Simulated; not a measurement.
# Mg₂NF seen along its three axes

Mg₂NF in the tetragonal space group I4₁/amd, a = 4.218 Å and c = 10.180 Å. This is the relaxed structure, by PBE.

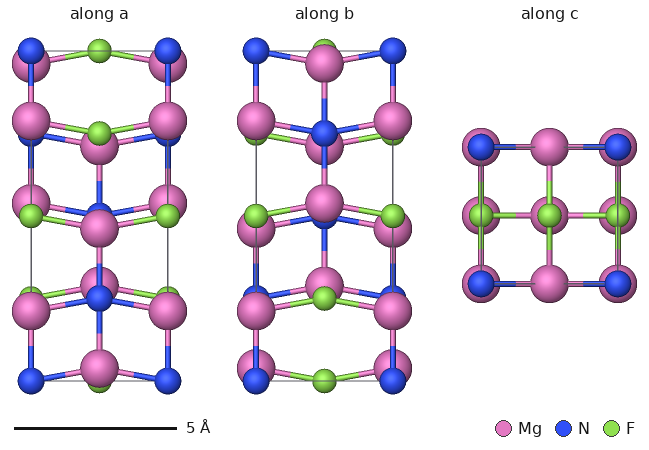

Down c the outline of the cell is a square, 4.22 Å on a side. The other two views show the cell's height c = 10.18 Å.

Atoms that lie behind one another merge in such a view: the 41 balls drawn show at 27 places down a, 27 places down b and 9 places down c.

The structure is taken as given: this run doesn't tell whether it is the form that the compound takes at room conditions.

Measured cost: 93 s on 1 thread of Intel Xeon Platinum 8175M at 2.50GHz (Skylake/Cascade Lake), shared host (cell relaxation, PBE, Mg2NF, 8 atoms, k-mesh 9×9×9, cutoff 420 eV).
